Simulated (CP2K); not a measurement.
# AsF3 (arsenic trifluoride): PBE/DZVP-MOLOPT-SR-GTH (core potential)

What is the energy change on altering one bond length of AsF3 (arsenic trifluoride) at PBE/DZVP-MOLOPT-SR-GTH (core potential)? 

The results are computed with CP2K 2026.2.

4 further runs of the same task are left out: 2 that didn't finish, 2 set aside as unsound or not needed.

**What was measured.**

From NIST CCCBDB, for the gas: dipole moment 2.59 D.

How close the calculation comes is told below.

## 1. The molecule

The species is AsF3 (4 atoms), meant as a singlet with charge 0. SMILES: `F[As](F)F`. The coordinates come from a PBE0-D4/def2-TZVP relaxation.

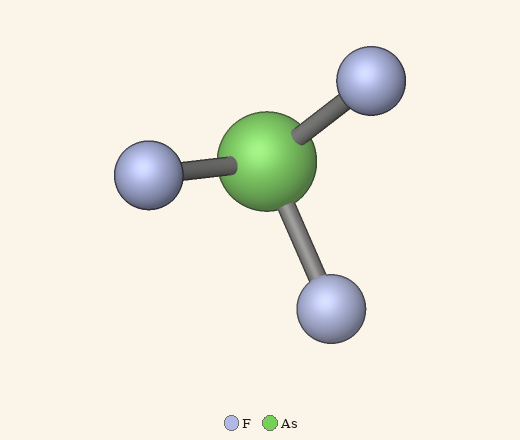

The structure, seen from a chosen angle (fluorine light blue, arsenic green).

## 2. The energy at PBE/DZVP-MOLOPT-SR-GTH (core potential)

qs.inp reads:

```
&GLOBAL
    PROJECT_NAME qs
    RUN_TYPE ENERGY
    PRINT_LEVEL MEDIUM
&END GLOBAL
&FORCE_EVAL
    METHOD Quickstep
    &DFT
        BASIS_SET_FILE_NAME BASIS_MOLOPT
        POTENTIAL_FILE_NAME GTH_POTENTIALS
        ! Quickstep
        &QS
            METHOD GPW
            EPS_DEFAULT 1.0E-10
        &END QS
        &MGRID
            CUTOFF 400
            REL_CUTOFF 50
            NGRIDS 4
        &END MGRID
        ! no periodic images
        &POISSON
            PERIODIC NONE
            POISSON_SOLVER MULTIPOLE
        &END POISSON
        ! self-consistent field
        &SCF
            SCF_GUESS ATOMIC
            EPS_SCF 1.0E-06
            MAX_SCF 100
            ADDED_MOS 5
            &DIAGONALIZATION
                ALGORITHM STANDARD
            &END DIAGONALIZATION
            &MIXING
                METHOD PULAY_MIXING
                ALPHA 0.2
                NBUFFER 8
            &END MIXING
        &END SCF
        &XC
            &XC_FUNCTIONAL PBE
            &END XC_FUNCTIONAL
        &END XC
        ! extra output
        &PRINT
            &MOMENTS
                PERIODIC F
                REFERENCE COM
                MAX_MOMENT 1
            &END MOMENTS
            &MO ON
                ENERGIES T
                OCCUPATION_NUMBERS T
                NDIGITS 6
                &EACH
                    QS_SCF 0
                &END EACH
                ADD_LAST NUMERIC
            &END MO
            &HIRSHFELD OFF
            &END HIRSHFELD
        &END PRINT
    &END DFT
    ! atoms, cell and kinds
    &SUBSYS
        &CELL
            ABC 8.7 8.8 9.5
            PERIODIC NONE
        &END CELL
        &COORD
            UNIT bohr
            F     -0.8425722     0.7475568     2.5750353
            As    -0.8729590    -0.8640584    -0.2374063
            F      2.2751736    -1.6363705    -0.2130477
            F     -0.5596613     1.7528722    -2.1245813
        &END COORD
        &TOPOLOGY
            &CENTER_COORDINATES
            &END CENTER_COORDINATES
        &END TOPOLOGY
        &KIND F
            BASIS_SET DZVP-MOLOPT-SR-GTH-q7
            POTENTIAL GTH-PBE-q7
        &END KIND
        &KIND As
            BASIS_SET DZVP-MOLOPT-SR-GTH-q5
            POTENTIAL GTH-PBE-q5
        &END KIND
    &END SUBSYS
&END FORCE_EVAL
```

On the command line:

```bash
OMP_NUM_THREADS=1 cp2k.psmp -i qs.inp > qs.out 2>&1
```

What it wrote:

```text
CP2K| version string:                                       CP2K version 2026.2
[...]
 GLOBAL| Method name                                                        CP2K
[...]
 GLOBAL| Run type                                                         ENERGY
[...]
 DFT| Spin restricted Kohn-Sham (RKS) calculation                            RKS
 DFT| Multiplicity                                                             1
[...]
 DFT| Charge                                                                   0
[...]
 FUNCTIONAL| PBE:
 QS| Method:                                                                 GPW
[...]
 QS| Density cutoff [a.u.]:                                                200.0
[...]
 QS| Relative density cutoff [a.u.]:                                        25.0
[...]
                             - Atoms:                                          4
[...]
                             - Spherical basis functions:                     52
[...]
 Number of electrons:                                                         26
[...]
     1 NoMix/Diag. 0.20E+00    1.3     0.70729753       -79.0565485790 -7.91E+01
[...]
    14 Pulay/Diag. 0.20E+00    1.5     0.00000085       -79.0746446048  5.92E-05
  *** SCF run converged in    14 steps ***
[...]
  Overlap energy of the core charge distribution:               0.00000027066313
  Self energy of the core charge distribution:               -206.49954777160190
  Core Hamiltonian energy:                                     57.56102955917368
  Hartree energy:                                              85.46103719067555
  Exchange-correlation energy:                                -15.59716385370567
  Total energy:                                               -79.07464460479521
[...]
                     Mulliken Population Analysis
 #  Atom  Element  Kind  Atomic population                           Net charge
       1     F        1          7.213655                             -0.213655
       2     As       2          4.359352                              0.640648
       3     F        1          7.213271                             -0.213271
       4     F        1          7.213722                             -0.213722
 # Total charge                             26.000000                  0.000000
[...]
  Dipole moment [Debye]
    X= -0.1721784E+01 Y= -0.1712645E+01 Z= -0.4732843E+00  Total=      2.4742050
 ENERGY| Total FORCE_EVAL ( QS ) energy [hartree]            -79.074644604795211
[...]
```

Wall time 22 s (1 thread of Arm Neoverse N1, shared host); peak memory 1 GiB.

## 3. The distorted shape at the same level

run.inp reads:

```
&FORCE_EVAL
  METHOD Quickstep
  &DFT
    BASIS_SET_FILE_NAME BASIS_MOLOPT
    POTENTIAL_FILE_NAME GTH_POTENTIALS
    &QS
      METHOD GPW
      EPS_DEFAULT 1.0E-10
    &END QS
    # plane-wave cutoff in Ry
    &MGRID
      CUTOFF 400
      REL_CUTOFF 50
      NGRIDS 4
    &END MGRID
    &POISSON
      PERIODIC NONE
      POISSON_SOLVER MULTIPOLE
    &END POISSON
    &SCF
      SCF_GUESS ATOMIC
      EPS_SCF 1.0E-06
      MAX_SCF 30
      &OT
        MINIMIZER DIIS
        PRECONDITIONER FULL_SINGLE_INVERSE
      &END OT
      &OUTER_SCF
        EPS_SCF 1.0E-06
        MAX_SCF 5
      &END OUTER_SCF
    &END SCF
    # functional
    &XC
      &XC_FUNCTIONAL PBE
      &END XC_FUNCTIONAL
    &END XC
    # extra output
    &PRINT
      &MOMENTS
        PERIODIC F
        REFERENCE COM
        MAX_MOMENT 1
      &END MOMENTS
      &MO_CUBES
        NLUMO 1
        NHOMO -1
        WRITE_CUBE F
      &END MO_CUBES
      &HIRSHFELD OFF
      &END HIRSHFELD
    &END PRINT
  &END DFT
  &SUBSYS
    # vacuum box
    &CELL
      ABC 8.7 8.8 9.7
      PERIODIC NONE
    &END CELL
    &COORD
      UNIT bohr
      F     -0.8380142     0.9893038     2.9969091
      As    -0.8729590    -0.8640584    -0.2374063
      F      2.2751736    -1.6363705    -0.2130477
      F     -0.5596613     1.7528722    -2.1245813
    &END COORD
    &TOPOLOGY
      &CENTER_COORDINATES
      &END CENTER_COORDINATES
    &END TOPOLOGY
    &KIND F
      BASIS_SET DZVP-MOLOPT-SR-GTH-q7
      POTENTIAL GTH-PBE-q7
    &END KIND
    &KIND As
      BASIS_SET DZVP-MOLOPT-SR-GTH-q5
      POTENTIAL GTH-PBE-q5
    &END KIND
  &END SUBSYS
&END FORCE_EVAL

&GLOBAL
  PROJECT_NAME run
  RUN_TYPE ENERGY
  PRINT_LEVEL MEDIUM
&END GLOBAL
```

On the command line:

```bash
OMP_NUM_THREADS=1 cp2k.psmp run.inp > run.out
```

What it wrote:

```text
CP2K| version string:                                       CP2K version 2026.2
[...]
 GLOBAL| Method name                                                        CP2K
[...]
 GLOBAL| Run type                                                         ENERGY
[...]
 DFT| Spin restricted Kohn-Sham (RKS) calculation                            RKS
 DFT| Multiplicity                                                             1
[...]
 DFT| Charge                                                                   0
[...]
 FUNCTIONAL| PBE:
 QS| Method:                                                                 GPW
[...]
 QS| Density cutoff [a.u.]:                                                200.0
[...]
 QS| Relative density cutoff [a.u.]:                                        25.0
[...]
                             - Atoms:                                          4
[...]
                             - Spherical basis functions:                     52
[...]
 Number of electrons:                                                         26
[...]
     1 OT DIIS     0.80E-01    1.3     0.18581349       -77.1963126921 -7.72E+01
[...]
     3 OT DIIS     0.80E-01    1.3     0.00000074       -79.0653870590 -3.29E-10
  *** SCF run converged in     3 steps ***
[...]
  Overlap energy of the core charge distribution:               0.00000018078749
  Self energy of the core charge distribution:               -206.49954777160190
  Core Hamiltonian energy:                                     57.25612596868844
  Hartree energy:                                              85.69628563283321
  Exchange-correlation energy:                                -15.51825106971839
  Total energy:                                               -79.06538705901117
[...]
                     Mulliken Population Analysis
 #  Atom  Element  Kind  Atomic population                           Net charge
       1     F        1          7.350152                             -0.350152
       2     As       2          4.274964                              0.725036
       3     F        1          7.187278                             -0.187278
       4     F        1          7.187606                             -0.187606
 # Total charge                             26.000000                 -0.000000
[...]
  Dipole moment [Debye]
    X= -0.1628749E+01 Y= -0.2336951E+01 Z= -0.1710674E+01  Total=      3.3227352
[...]
 HOMO - LUMO gap [eV] :    5.554566
 ENERGY| Total FORCE_EVAL ( QS ) energy [hartree]            -79.065387059011172
[...]
```

It took 46 s on 1 thread of Arm Neoverse N1, shared host; peak memory 0.62 GiB.

## 4. What came out

Level: PBE/DZVP-MOLOPT-SR-GTH (core potential).

| quantity | value |
| --- | --- |
| first shape: total energy | -79.07464 Eh |
| first shape: dipole moment | 2.47 D |
| first shape: HOMO energy | -8.40 eV |
| first shape: LUMO energy | -1.76 eV |
| first shape: HOMO–LUMO gap | 6.64 eV |
| distorted shape: total energy | -79.06539 Eh |
| distorted shape: dipole moment | 3.32 D |
| distorted shape: HOMO energy | -8.51 eV |
| distorted shape: LUMO energy | -2.96 eV |
| distorted shape: HOMO–LUMO gap | 5.55 eV |
| energy change with the F1–As2 bond stretched from 1.715 to 1.973 Å | 0.252 eV |

With the F1–As2 bond stretched from 1.715 to 1.973 Å the energy rises by 0.25 eV (5.8 kcal/mol). The first shape isn't relaxed at this level, so the change isn't measured from a minimum. Experiment gives 2.59 D for the dipole moment (NIST CCCBDB), so the computed value is 0.12 D (4 %) too low.
